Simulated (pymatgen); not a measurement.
# Simulated neutron powder pattern of ErCo₂

ErCo₂ is cubic, space group Fd3̄m (No. 227). This is a computed pattern, not a measured one: kinematic neutron intensities for neutrons of 2.52 Å from 5° to 90°, with B factors of 0.8 to 1.3 Å², nuclear scattering alone. Lines under 0.5 % of the strongest are left out.

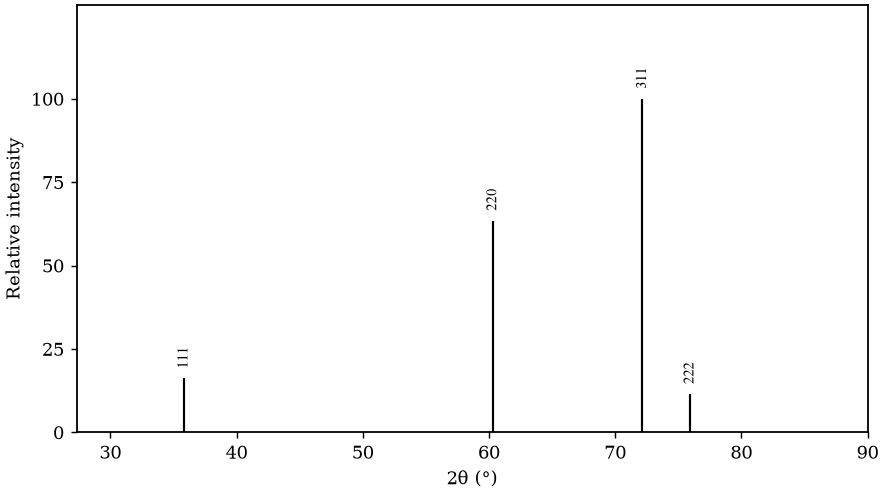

**Which spacing of lattice planes gives the strongest line?** d = λ / (2 sin θ) = 2.5200 / (2 × sin 36.080°) = 2.140 Å; the planes are (311).

**Where would the line at 60.30° stand with neutrons of 1.15 Å?** The spacing stays at 2.509 Å, so sin θ = 1.15 / (2 × 2.509) = 0.2292 and 2θ = 26.5°.

**The line at 60.30° is (220). How long is the edge of the cubic cell?** a = d√8 = 2.509 × 2.828 = 7.10 Å.

Cost of the run (pymatgen, neutron powder pattern, ErCo2): 0.7 s of wall time on 1 thread of AMD EPYC 9R45 (Zen 5), shared host.
